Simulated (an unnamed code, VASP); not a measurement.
**Cross-check of NdN between VASP and the unnamed code**

Wanted: the spread between two codes on one cell, functional and k mesh. The cell comes out of the VASP series on this material, whose earlier steps may have relaxed, scaled or displaced it; both programs get it as it stands.

Calculated with the unnamed code; plane waves, with VASP 6.6.1 beside it; relaxation of cell and atoms at LDA.

In doubt: a part-filled 4f shell, where there is one, can sit in one of many states, so energies may not be the lowest and differences between runs may mislead; derivatives with an open 4f shell can jump between states, which bears on forces and vibrations.

## (1) Starting point

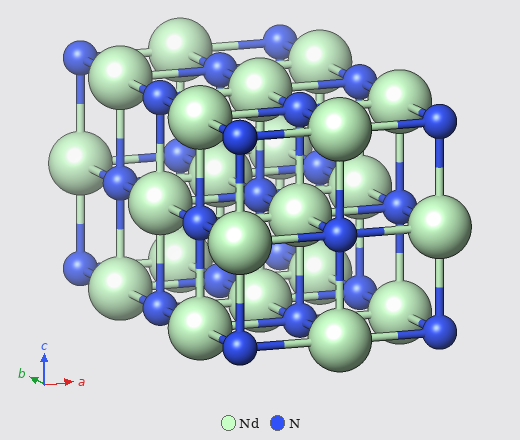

Start, viewed slightly off an axis; neodymium light green, nitrogen blue. 1×2×1 cells are drawn. This picture shows the conventional cell, with its axes. Some periodic images of atoms are drawn too.

Coordinates:

```xyz
2
Lattice="0.0000 2.4677 2.4677 2.4677 0.0000 2.4677 2.4677 2.4677 0.0000" Properties=species:S:1:pos:R:3 pbc="T T T"
Nd    2.4677    2.4677    2.4677
N     0.0000    0.0000    0.0000
```

## (2) VASP: relaxation of cell and atoms, LDA

The relaxed volume is the usual yardstick between codes: its relative difference is about their pressure difference at one cell divided by the bulk modulus.

Lines of VASP's logs that name or quote its potential files are left out.

File INCAR:

```
SYSTEM = NdN
PREC = Accurate
ENCUT = 520
EDIFF = 1E-06
NELM = 100
ISMEAR = 0
SIGMA = 0.03
LREAL = .FALSE.
ALGO = Normal
GGA = CA
NBANDS = 16
ISPIN = 2
MAGMOM = 3 0
LMAXMIX = 6
LORBIT = 11
LWAVE = .FALSE.
LCHARG = .FALSE.
KPAR = 4
IBRION = 2
NSW = 50
ISIF = 3
EDIFFG = -0.01
```

File POSCAR:

```
NdN
1.0
    0.0000000000      2.4676914973      2.4676914973
    2.4676914973      0.0000000000      2.4676914973
    2.4676914973      2.4676914973      0.0000000000
Nd N
1 1
Direct
    0.5000000000      0.5000000000      0.5000000000
    0.0000000000      0.0000000000      0.0000000000
```

File KPOINTS:

```
Automatic mesh
0
Gamma
8 8 8
0 0 0
```

PAW data sets: Nd and N (PBE family, release 64).

Command:

```
$ mpirun -np 4 vasp_std
```

Numbers of over 12 decimals in the logs are rounded to 6 here.

Log:

```text
[banner, memory and clock lines left out]
running    4 mpi-ranks, on    1 nodes
 distrk:  each k-point on    1 cores,    4 groups
 distr:  one band on    1 cores,    1 groups

 POSCAR found type information on POSCAR NdN
 POSCAR found :  2 types and       2 ions
|                                                                             |
|               ----> ADVICE to this user running VASP <----                  |
|                                                                             |
|     You enforced a specific xc type in the INCAR file but a different       |
|     [... a line on the potential file left out ...]
|     I HOPE YOU KNOW WHAT YOU ARE DOING!                                     |
|                                                                             |

 LDA part: xc-table for (Slater(with rela. corr.)+CA(PZ))
 , standard interpolation
 POSCAR, INCAR and KPOINTS ok, starting setup
 FFT: planning ... GRIDC
 FFT: planning ... GRID_SOFT
 FFT: planning ... GRID
 WAVECAR not read
 entering main loop
       N       E                     dE             d eps       ncg     rms          rms(c)
DAV:   1     0.112422554555E+03    0.11242E+03   -0.77936E+03  2184   0.325E+03
DAV:   2    -0.118593357074E+02   -0.12428E+03   -0.11385E+03  2888   0.367E+02
DAV:   3    -0.247807290474E+02   -0.12921E+02   -0.12719E+02  3184   0.155E+02
DAV:   4    -0.255297187711E+02   -0.74899E+00   -0.74667E+00  3024   0.194E+01
DAV:   5    -0.256308667587E+02   -0.10115E+00   -0.10104E+00  2672   0.579E+00    0.445E+01
DAV:   6    -0.583027453927E+02   -0.32672E+02   -0.26839E+02  3168   0.238E+02    0.934E+01
DAV:   7    -0.191548946644E+02    0.39148E+02   -0.16668E+02  3040   0.183E+02    0.457E+01
DAV:   8    -0.193527298355E+02   -0.19784E+00   -0.26955E+00  2816   0.157E+01    0.348E+01
DAV:   9    -0.190735424099E+02    0.27919E+00   -0.28431E+00  3560   0.234E+01    0.330E+01
DAV:  10    -0.190646488265E+02    0.88936E-02   -0.13187E-01  2992   0.547E+00    0.310E+01
DAV:  11    -0.190609469422E+02    0.37019E-02   -0.40823E-02  3408   0.393E+00    0.235E+01
DAV:  12    -0.190544618477E+02    0.64851E-02   -0.10623E-02  2984   0.146E+00    0.174E+01
DAV:  13    -0.190107493383E+02    0.43713E-01   -0.51886E-02  3552   0.407E+00    0.111E+01
DAV:  14    -0.189996923929E+02    0.11057E-01   -0.10192E-02  3416   0.236E+00    0.810E+00
DAV:  15    -0.189956556439E+02    0.40367E-02   -0.25898E-03  3624   0.815E-01    0.584E+00
DAV:  16    -0.189904948593E+02    0.51608E-02   -0.97584E-03  3584   0.169E+00    0.225E+00
DAV:  17    -0.189902103373E+02    0.28452E-03   -0.93163E-04  3408   0.417E-01    0.149E+00
DAV:  18    -0.189900131895E+02    0.19715E-03   -0.12083E-04  3552   0.213E-01    0.118E+00
DAV:  19    -0.189897815852E+02    0.23160E-03   -0.39357E-04  3552   0.318E-01    0.405E-01
DAV:  20    -0.189897240056E+02    0.57580E-04   -0.27573E-04  3584   0.307E-01    0.739E-02
DAV:  21    -0.189897237481E+02    0.25744E-06   -0.60419E-06  2664   0.250E-02
   1 F= -.18989724E+02 E0= -.18987200E+02  d E =-.189897E+02  mag=     2.9648
[...]
2 F= -.18989772E+02 E0= -.18987259E+02  d E =-.480177E-04  mag=     2.9648
[...]
3 F= -.18989781E+02 E0= -.18987262E+02  d E =-.567951E-04  mag=     2.9648
[...]
4 F= -.18989777E+02 E0= -.18987264E+02  d E =-.533334E-04  mag=     2.9648
 curvature:  -0.01 expect dE=-0.288E-05 dE for cont linesearch -0.288E-05
 ZBRENT: bisectioning
 opt :   0.8357  next Energy=   -18.989789 (dE=-0.652E-04)
 bond charge predicted
       N       E                     dE             d eps       ncg     rms          rms(c)
DAV:   1    -0.189897955871E+02   -0.17786E-04   -0.24076E-04  2208   0.368E-01    0.929E-02
DAV:   2    -0.189897988501E+02   -0.32630E-05   -0.28303E-04  3056   0.454E-01    0.975E-02
DAV:   3    -0.189897785812E+02    0.20269E-04   -0.90597E-05  3312   0.248E-01    0.223E-02
DAV:   4    -0.189897786615E+02   -0.80341E-07   -0.21491E-06  1608   0.178E-02
   5 F= -.18989779E+02 E0= -.18987262E+02  d E =-.549134E-04  mag=     2.9648
 curvature:  -0.06 expect dE=-0.706E-07 dE for cont linesearch -0.706E-07
 trial: gam= 0.00000 g(F)=  0.143E-59 g(S)=  0.120E-05 ort =-0.109E-04 (trialstep = 0.967E+00)
 search vector abs. value=  0.120E-05
 reached required accuracy - stopping structural energy minimisation
```

OUTCAR, selected parts (step 2):

```text
ion  position               nearest neighbor table
   1  0.500  0.500  0.500-   2 2.47   2 2.47   2 2.47   2 2.47   2 2.47   2 2.47
   2  0.000  0.000  0.000-   1 2.47   1 2.47   1 2.47   1 2.47   1 2.47   1 2.47

  LATTYP: Found a face centered cubic cell.
 ALAT       =     4.9353829946

 Subroutine GETGRP returns: Found 48 space group operations
 (whereof 48 operations were pure point group operations)

The static configuration has the point symmetry O_h .

 Found     29 irreducible k-points:

   k-points           NKPTS =     29   k-points in BZ     NKDIM =     29   number of bands    NBANDS=     16

   dimension x,y,z NGX =    28 NGY =   28 NGZ =   28
   dimension x,y,z NGXF=    56 NGYF=   56 NGZF=   56

   ENCUT  =  520.0 eV  38.22 Ry    6.18 a.u.   6.49  6.49  6.49*2*pi/ulx,y,z

   NELECT =      19.0000    total number of electrons

 k-points in reciprocal lattice and weights: Automatic mesh
   0.00000000  0.00000000  0.00000000       0.002
   0.12500000  0.00000000  0.00000000       0.016
   0.25000000  0.00000000  0.00000000       0.016
   0.37500000  0.00000000  0.00000000       0.016
   0.50000000  0.00000000  0.00000000       0.008
   0.12500000  0.12500000  0.00000000       0.012
   0.25000000  0.12500000  0.00000000       0.047
   0.37500000  0.12500000  0.00000000       0.047
   0.50000000  0.12500000  0.00000000       0.047
[...]
-0.37500000  0.50000000  0.12500000       0.023
  -0.25000000  0.50000000  0.25000000       0.012

 average (electrostatic) potential at core
       1 -54.8465       2 -61.1115

 E-fermi :   6.1198

 spin component 1
 k-point     1 :       0.0000    0.0000    0.0000
  band No.  band energies     occupation
    ...
      5      -6.6763      1.00000
      6       4.3196      1.00000
      7       4.3196      1.00000
      8       4.3196      1.00000
      9       5.8003      1.00000
     10       6.2720      0.00000
     11       6.2720      0.00000
     12       6.2720      0.00000
     13       7.7562      0.00000
     14       7.7562      0.00000
    ...

 k-point     2 :       0.1250    0.0000    0.0000
  band No.  band energies     occupation
    ...
      5      -6.1886      1.00000
      6       3.9287      1.00000
      7       4.1339      1.00000
      8       4.1339      1.00000
      9       5.7816      1.00000
     10       6.1835      0.00134
     11       6.1835      0.00134
     12       6.2739      0.00000
     13       7.0625      0.00000
     14       7.1946      0.00000
    ...

 k-point     3 :       0.2500    0.0000    0.0000
  band No.  band energies     occupation
    ...
      7       3.6633      1.00000
      8       3.6633      1.00000
      9       5.8075      1.00000
     10       6.0406      0.99991
     11       6.0406      0.99991
     12       6.2786      0.00000
     13       6.5595      0.00000
     14       6.5994      0.00000
     15       6.5994      0.00000
     16       9.7112      0.00000

 k-point     4 :       0.3750    0.0000    0.0000
  band No.  band energies     occupation
    ...
      7       3.1996      1.00000
      8       3.1996      1.00000
      9       5.9273      1.00000
     10       5.9427      1.00000
     11       5.9427      1.00000
     12       6.2833      0.00000
     13       6.3301      0.00000
     14       6.3301      0.00000
     15       6.3979      0.00000
     16      10.6328      0.00000

 k-point     5 :       0.5000    0.0000    0.0000
  band No.  band energies     occupation
    ...
      7       3.0153      1.00000
      8       3.0153      1.00000
      9       5.9089      1.00000
     10       5.9089      1.00000
     11       5.9933      1.00000
     12       6.2608      0.00000
     13       6.2608      0.00000
     14       6.2853      0.00000
     15       6.3673      0.00000
     16      11.2448      0.00000

 k-point     6 :       0.1250    0.1250    0.0000
  band No.  band energies     occupation
    ...
      5      -6.1049      1.00000
      6       3.4981      1.00000
      7       4.3326      1.00000
      8       4.3326      1.00000
      9       5.7618      1.00000
     10       6.1866      0.00083
     11       6.1866      0.00083
     12       6.2132      0.00001
     13       6.8709      0.00000
     14       7.3792      0.00000
    ...

  Total        0.0040645      0.0040645      0.0040645      0.0000000     -0.0000000      0.0000000
  in kB        0.2171624      0.2171624      0.2171624      0.0000000     -0.0000000      0.0000000
  external PRESSURE =       0.2171624 kB  Pullay stress =       0.0000000 kB

  energy-cutoff  :      520.00
  volume of cell :       29.99
      direct lattice vectors                 reciprocal lattice vectors
    -0.000000000  2.465853314  2.465853314    -0.202769563  0.202769563  0.202769563
     2.465853314  0.000000000  2.465853314     0.202769563 -0.202769563  0.202769563
     2.465853314  2.465853314  0.000000000     0.202769563  0.202769563 -0.202769563

 POSITION                                       TOTAL-FORCE (eV/Angst)
 -----------------------------------------------------------------------------------
      2.46585      2.46585      2.46585        -0.000000     -0.000000     -0.000000
      0.00000      0.00000      0.00000         0.000000      0.000000      0.000000
 -----------------------------------------------------------------------------------
    total drift:                                0.000000      0.000000      0.000000

  FREE ENERGIE OF THE ION-ELECTRON SYSTEM (eV)
  ---------------------------------------------------
  free  energy   TOTEN  =       -18.9897786615 eV

  energy  without entropy=      -18.9847452022  energy(sigma->0) =      -18.98726193

 reached required accuracy - stopping structural energy minimisation

 total charge
# of ion       s       p       d       f       tot
--------------------------------------------------
    1        1.979   5.392   0.655   3.044  11.070
    2        1.254   2.374   0.000   0.000   3.628
--------------------------------------------------
tot          3.233   7.766   0.655   3.044  14.698

 magnetization (x)
# of ion       s       p       d       f       tot
--------------------------------------------------
    1       -0.005  -0.097   0.098   2.776   2.773
    2       -0.009  -0.153   0.000   0.000  -0.163
--------------------------------------------------
tot         -0.014  -0.251   0.098   2.776   2.610

[... 6 further parts left out ...]
```

CONTCAR:

```
NdN
   1.00000000000000
    -0.0000000000000000    2.4658533137592977    2.4658533137592977
     2.4658533137592977    0.0000000000000000    2.4658533137592977
     2.4658533137592977    2.4658533137592977    0.0000000000000000
  Nd              N
     1     1
Direct
     0.5000000000000000    0.5000000000000000    0.5000000000000000
     0.0000000000000000    0.0000000000000000    0.0000000000000000
```

(Continued in part 2 of 2.)

[Lines on the potential files, build, host, timing and source positions are cut from VASP's logs without a mark.]

[Logs are printed without paths, hosts, clocks, repeated set-up lines and the standing remarks that a program may print on its own settings, such as how far it seeks lower states.]

[Hosts, paths, dates, database ids (printed as entryN), source tags and the programs' standing remarks are cut or masked in the printed files.]
